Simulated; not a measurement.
# From HSE06 to G0W0: HfNCl (layers cut from the bulk crystal), part 2 of 2

Aim: the quasiparticle gap of HfNCl (layers cut from the bulk crystal), starting from HSE06.

HSE06, then G0W0 on it, plane waves, PAW. Known limits of the many-body steps: finite bands, screening cutoff and k mesh; no spin-orbit coupling in G0W0; screening cutoff under 40 eV.

So far. Step 2 (The starting point: HSE06): Over mesh and listed points the gap is 3.378 eV, from k = Γ to k = (0.333, 0.333, 0.000). The least direct gap found is 3.644 eV, at k = (0.333, 0.333, 0.000).

In doubt: masses and optical values from hybrid runs of this build are listed as unsure (step 3), which bears on the screening that GW takes from such a start.

## Step 3: One-shot GW

G0W0 replaces the xc potential by a self-energy built once from the orbitals of the start. Levels are corrected in the window of bands that the input names, at points of the mesh.

This step: G0W0 on HSE06, plane waves, PAW; PAW set soft_1.

input.yaml

```yaml
crystal:
  lattice:
    - [3.5745666342, 0.0, 0.0]
    - [-1.7872833171, 3.0956655128, 0.0]
    - [0.0, 0.0, 35.7]
  atoms:
    - { symbol: Cl, position: [0.6085988833, 0.3914011167, 0.4126051116] }
    - { symbol: Hf, position: [0.9419322167, 0.0580677833, 0.4633982481] }
    - { symbol: "N", position: [0.27526555, 0.72473445, 0.4759285467] }
    - { symbol: "N", position: [0.9419322167, 0.0580677833, 0.5240714533] }
    - { symbol: Hf, position: [0.27526555, 0.72473445, 0.5366017519] }
    - { symbol: Cl, position: [0.6085988833, 0.3914011167, 0.5873948884] }
  periodic: [true, true, false]
kpoints:
  mp_grid: { grid: [6, 6, 1] }
hamiltonian:
  xc: hse06
  pseudopotentials: { kind: paw, paw: { folder: soft_1 } }
scf:
  occupations: { method: fixed }
gw:
  n_empty_bands: 218
  ecut_chi: 39.0
  qp_bands: [v2, c2]
  qp_kpoints: band_edges
  screening: { model: contour_deformation }
```

Command:

```sh
$ dft run input.yaml --threads 4 --pin off --max-ram 17510MiB --backend cpu --events-out ev --progress --plain --runs-dir out
```

Numbers of over 12 decimals in the logs are rounded to 6 here.

Log:

```text
[...]
Crystal: 6 atoms, lattice volume = 395.044 Å³
Basis set: ecut = 420 eV, 7613 PW (Γ)
Bands: 46, of which v1, the nominal top of the filled ones, is band 38 counted from 1 (37 counted from 0)
Symmetry: 12 space group operations
[...]
k-points: 7 of 36
[...]
SCF iter   8: F=-34382.339293 eV  HF=-34382.339482 eV  |F-HF|=1.89e-4  |Δ(HF+E_count)|=   2.68e-4  Δρ=1.73e-4  dr2=2.19e-4  ethr=1.87e-6  ⟨swp⟩=3.0  Hψ=744  notcnv=0
SCF 1 stopped early in 8 iterations: F = -34382.339293 eV  dr2 = 2.19e-4
[...]
Frozen-core exchange: fock
SCF iter   1: F=—  HF=-34384.580109 eV  |F-HF|=—  |Δ(HF+E_count)|=         —  Δρ=3.93e-3  dr2=6.45e-2  ethr=2.88e-6  ⟨swp⟩=11.0  Hψ=1839  notcnv=0
[...]
SCF iter   7: F=-34384.504620 eV  HF=-34384.504621 eV  |F-HF|=7.17e-7  |Δ(HF+E_count)|=   3.68e-5  Δρ=1.13e-5  dr2=2.41e-6  ethr=1.07e-8  ⟨swp⟩=4.3  Hψ=1130  notcnv=0
SCF 2 stopped early in 7 iterations: F = -34384.504620 eV  dr2 = 2.41e-6
[...]
hybrid outer 1: dexx = +3.254e-2 eV, tail = 1.74e-3 eV
[...]
Frozen-core exchange: fock
SCF iter   1: F=—  HF=-34384.503736 eV  |F-HF|=—  |Δ(HF+E_count)|=         —  Δρ=4.77e-5  dr2=6.70e-6  ethr=1.14e-5  ⟨swp⟩=2.0  Hψ=714  notcnv=0
[...]
SCF iter   4: F=-34384.503743 eV  HF=-34384.503743 eV  |F-HF|=5.11e-8  |Δ(HF+E_count)|=   5.75e-7  Δρ=3.56e-6  dr2=5.55e-8  ethr=1.35e-10  ⟨swp⟩=6.0  Hψ=1105  notcnv=0  defer=2
SCF 3 converged in 4 iterations: F = -34384.503743 eV  dr2 = 5.55e-8
[...]
NSCF: frozen V_eff on 7 k-points
Exchange-term sweep: 0 of 7 (spin, k) points
Exchange-term sweep: 1 of 7 (spin, k) points
Exchange-term sweep: 2 of 7 (spin, k) points
Exchange-term sweep: 3 of 7 (spin, k) points
Exchange-term sweep: 4 of 7 (spin, k) points
Exchange-term sweep: 5 of 7 (spin, k) points
Exchange-term sweep: 6 of 7 (spin, k) points
Exchange-term sweep: 7 of 7 (spin, k) points
G₀W₀ screening: q 1/7
[... further progress lines ...]
[...]
Free energy (F): -34384.503743 eV
Frozen-core exchange: fock
[...]
Internal energy: -34384.503743 eV  (E = F + TS)
E sigma→0 (E₀):  -34384.503743 eV
Fermi energy:    -7.437023 eV
[...]
--- Band table (eV; the first three rows and the last of 7) ---
  k-point 0: bands = [... 34 lower, -8.9284, -8.8985, -8.8985, -7.4370, -2.7100, -2.7100, -2.4426]
  k-point 1: bands = [... 34 lower, -9.2987, -9.2888, -8.9214, -7.6108, -2.5886, -2.5338, -2.0268]
  k-point 2: bands = [... 34 lower, -9.5987, -9.1019, -8.7067, -8.0366, -2.2318, -2.1498, -1.5917]
  k-point 6: bands = [... 34 lower, -9.8979, -8.9084, -8.9084, -7.7026, -4.0589, -2.7176, -0.7910]
  the weakly bound empty levels are not read free of the cell's end (exact_exchange)
  guard bands above this table: 5 of the run's 46 bands. The solve was not asked for them (output.publish_guard_bands: true or output.eigenvalues: true publishes all)
--- G₀W₀: contour deformation, 6 samples at zero and on the imaginary axis and 2 off it, 36 q-points, 218 empty bands' worth ---
  eigenvalues of the whole cell's RPA ε∞ on this k-mesh (on a slab, of 1 + 4πα/V) = 1.1832, 1.9047, 1.9047; static W/v taken at q = 0 is 0.659909
  bands read: the sum over 256 bands ends inside a degenerate multiplet in 1 slot, whose members it reads at an even weight; the widest, k=0: bands 256 to 257 (counted from 1) at 1/2 each
  gw.qp_kpoints: band_edges: 6 of 7 stored k-points solved, in 1 pass; an edge of the gap read off the rows below is read off those points alone
    valence top: of the k-points left out ik 4 came nearest to being solved in a further pass, in band 38 (counted from 1, as in the quasiparticle table): it holds the edge there only if its correction is more favourable than any solved in that band by at least 0.365 eV; those differ by 0.181 eV
    conduction bottom: of the k-points left out ik 4 came nearest to being solved in a further pass, in band 39 (counted from 1, as in the quasiparticle table): it holds the edge there only if its correction is more favourable than any solved in that band by at least 1.467 eV; those differ by 0.058 eV
    ik  band        ε_KS         Σx   Σc(E_QP)       V_xc       Z   E_QP_lin       E_QP  E_QP is
     0    37     -8.8985   -21.7237     2.8633   -18.6319  0.8156    -9.1275    -9.1270  root
     0    38     -7.4370   -21.0829     2.7380   -18.6323  0.8150    -7.1502    -7.1495  root
     0    39     -2.7100   -10.6481    -3.9484   -15.6935  0.8320    -1.6014    -1.6131  root
     0    40     -2.7100   -10.6481    -3.9484   -15.6935  0.8320    -1.6014    -1.6131  root
     1    37     -8.9214   -21.5972     2.8899   -18.5852  0.8132    -9.0436    -9.0434  root
     1    38     -7.6108   -21.2951     2.7720   -18.7760  0.8140    -7.3584    -7.3579  root
     1    39     -2.5886   -10.5056    -3.6927   -15.2822  0.8346    -1.4938    -1.5047  root
     1    40     -2.5338   -11.0284    -3.8987   -16.0497  0.8307    -1.3989    -1.4113  root
     2    37     -8.7067   -21.8936     3.0627   -19.0934  0.8072    -8.4448    -8.4442  root
     2    38     -8.0366   -21.4509     2.9253   -18.7712  0.8107    -7.7915    -7.7910  root
     2    39     -2.2318   -10.6951    -3.5970   -15.4223  0.8306    -1.0893    -1.1016  root
     2    40     -2.1498   -11.4399    -3.9162   -16.5128  0.8274    -0.9790    -0.9930  root
     3    37     -8.1965   -22.3903     3.1347   -19.6857  0.8079    -7.7680    -7.7664  root
     3    38     -8.0807   -21.7796     3.0569   -19.0206  0.8089    -7.7835    -7.7827  root
     3    39     -2.7290   -10.1419    -3.5257   -14.7401  0.8338    -1.6463    -1.6565  root
     3    40     -1.8423   -11.5546    -4.0715   -16.7848  0.8227    -0.6682    -0.6836  root
     5    37     -8.4123   -21.6403     3.0465   -18.8704  0.8073    -8.1363    -8.1356  root
     5    38     -7.9833   -22.2131     3.0925   -19.5041  0.8098    -7.6011    -7.5999  root
     5    39     -3.3186   -10.9300    -3.3956   -15.4363  0.8351    -2.1976    -2.2079  root
     5    40     -2.1043   -10.9492    -3.7964   -15.8509  0.8294    -0.9865    -0.9990  root
     6    37     -8.9084   -21.5873     3.1314   -18.6829  0.8033    -8.6820    -8.6815  root
     6    38     -7.7026   -22.3239     3.1126   -19.6381  0.8116    -7.2772    -7.2757  root
     6    39     -4.0589   -11.2000    -3.1658   -15.4655  0.8388    -2.9501    -2.9592  root
     6    40     -2.7176   -10.7416    -3.7441   -15.5568  0.8338    -1.6357    -1.6465  root
```

Elapsed: 5.9 min, on 4 threads of Arm Neoverse V2, shared host; peak memory 9.4 GiB.

This step gave:

| Quantity | Value |
| --- | --- |
| bands summed | 256 |
| plane waves in the screening matrix | 211 |
| q-points in the mesh | 36 |
| G0W0 gap over the corrected points | 4.190 eV |
| k of the valence top | 0, 0, 0 |
| k of the conduction bottom | 0.3333, 0.3333, 0 |
| starting gap on the mesh | 3.378 eV |
| Z at the valence top | 0.8150 |
| Z at the conduction bottom | 0.8388 |
| least direct G0W0 gap over the corrected points | 4.317 eV |

Over 6 of 7 irreducible mesh points the G0W0 gap is 4.190 eV, from k = Γ to k = (0.333, 0.333, 0.000). The HSE06 gap of this run on the mesh is 3.378 eV. The two states that bound the G0W0 gap lie that far apart at the start, so the correction of the gap is 4.190 − 3.378 = +0.812 eV.

Labels follow the order of the start: v1 is the top filled band, c1 the lowest empty one; levels that stay degenerate share a row, the window can cut a multiplet, doubted levels are not marked in this list, bands outside the window were not corrected, and the list may be a part of the corrected levels. Levels before and after the correction, in eV, zero at the valence-band top of each column:

```
       conduction bottom  valence top
HSE06               3.38         0.00
 G0W0               4.19         0.00
```

```
                    level  occupation  energy (eV)
HSE06                Γ v2           2       -1.461
HSE06                Γ v1           2        0.000
HSE06             Γ c1-c2           0        4.727
HSE06  (0.333 0.333 0) v2           2       -1.471
HSE06  (0.333 0.333 0) v1           2       -0.266
HSE06  (0.333 0.333 0) c1           0        3.378
HSE06  (0.333 0.333 0) c2           0        4.719
 G0W0                Γ v2           2       -1.977
 G0W0                Γ v1           2        0.000
 G0W0             Γ c1-c2           0        5.536
 G0W0  (0.333 0.333 0) v2           2       -1.532
 G0W0  (0.333 0.333 0) v1           2       -0.126
 G0W0  (0.333 0.333 0) c1           0        4.190
 G0W0  (0.333 0.333 0) c2           0        5.503
```

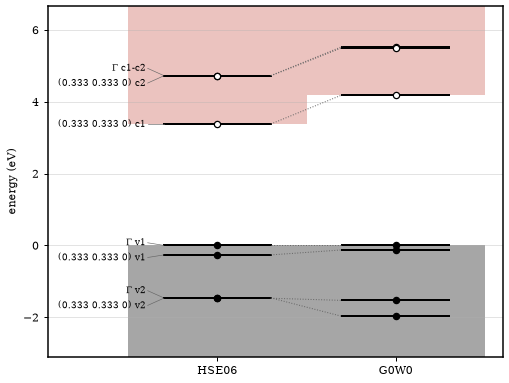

Levels before and after the correction. Shaded: valence and conduction bands. Filled marks are occupied levels, open marks empty ones.

The parts of the quasiparticle energy for the two states that bound the G0W0 gap, in eV on the run's own scale (QP = start + Σx + Σc − Vxc, with Σc at the quasiparticle energy):

```
             edge                      k  band   start       Σx      Σc      Vxc      Z      QP
      valence top                      Γ    38  −7.437  −21.083   2.738  −18.632  0.815  −7.149
conduction bottom  (0.333, 0.333, 0.000)    39  −4.059  −11.200  −3.166  −15.466  0.839  −2.959
```

For a hybrid start, Vxc holds its share of exact exchange.

## Step 4: The runs together

Each gap is the least one over the points named; times are wall times on shared hosts, not benchmarks. A G0W0 time includes the run's own self-consistent start. Runs with listed points see these and the mesh alone, so an edge that moves elsewhere is missed.

```
     level   mesh       files, cutoff  bands summed, screening                          points  gap (eV)  valence top      conduction bottom  least direct gap (eV)     time
     HSE06  6×6×1  soft_1 PAW, 420 eV                        -          mesh and listed points     3.378            Γ  (0.333, 0.333, 0.000)                  3.644  1.9 min
G0W0@HSE06  6×6×1  soft_1 PAW, 420 eV               256, 39 eV  6 of 7 irreducible mesh points     4.190            Γ  (0.333, 0.333, 0.000)                  4.317  5.9 min
```

## Step 5: Summary of results

* HSE06 gap over mesh and listed points: 3.378 eV, from k = Γ to k = (0.333, 0.333, 0.000)
* G0W0@HSE06 gap over 6 of 7 irreducible mesh points: 4.190 eV, from k = Γ to k = (0.333, 0.333, 0.000)
* GW settings: 6×6×1 mesh, 218 empty bands, screening to 39 eV, PAW set soft_1 files
* known limits: finite bands, screening cutoff and k mesh; no spin-orbit coupling in G0W0; screening cutoff under 40 eV

In words: Over 6 of 7 irreducible mesh points the G0W0 gap is 4.190 eV, from k = Γ to k = (0.333, 0.333, 0.000). The HSE06 gap of this run on the mesh is 3.378 eV. The two states that bound the G0W0 gap lie that far apart at the start, so the correction of the gap is 4.190 − 3.378 = +0.812 eV. The valence state moves by −7.149 − (−7.437) = +0.288 eV and the conduction state by −2.959 − (−4.059) = +1.100 eV, on the run's own scale; how far single levels stand from their limit in bands is not shown. Both edges that HSE06 shows over mesh and listed points lie at k points where levels were corrected. Levels at other points were not corrected, so a lower G0W0 gap elsewhere in the zone is not ruled out. No second run with other bands and screening cutoff is shown, so the distance to the basis limit is not known. On another start, G0W0@PBE runs of this series (6×6×1 mesh, soft_1 PAW; not shown as steps) give 3.993 eV with 115 bands and 19.5 eV, 3.748 eV with 256 bands and 39 eV, 3.735 eV with 508 bands and 65 eV and 3.800 eV with 901 bands and 97.5 eV. G0W0 on other starts in this series, not shown as steps and not all at these settings: 3.748 eV on PBE (6×6×1, soft_1 PAW, 256 bands, 39 eV). Two runs of this series at another level, not shown as steps, test spin-orbit coupling. PBE+SOC against PBE: 2.354 − 2.369 = −0.015 eV. The runs also differ in mesh (6×6×1 and 9×9×1), so how much of this comes from spin-orbit coupling alone is not known. What spin-orbit coupling does to the G0W0 levels was not computed, so no sum with the G0W0 gap is formed. The G0W0 runs are scalar-relativistic. No pair of G0W0 runs that differ in the mesh alone is shown (6×6×1 is a supercell whose nearest images lie 21 Å apart), so the error from the mesh is not known here. G0W0 is shown with one set of atomic data (soft_1 PAW), so the error from the files is not known here. A screening cutoff under 40 eV is crude: G0W0@HSE06 with 256 bands at 39 eV.

[Paths, hosts, dates, memory and timing lines, banners, echoed tables and standing remarks are left out of the program output.]

[Logs are printed without paths, hosts, clocks, repeated set-up lines and the standing remarks that a program may print on its own settings, such as how far it seeks lower states.]

[Runs of the session that timed out or met a known fault of the program may be left out.]

[Cells called generated may have been cut or substituted from an entry of the Crystallography Open Database or the Materials Project.]

[Hosts, paths, dates, database ids (printed as entryN), source tags and the programs' standing remarks are cut or masked in the printed files.]
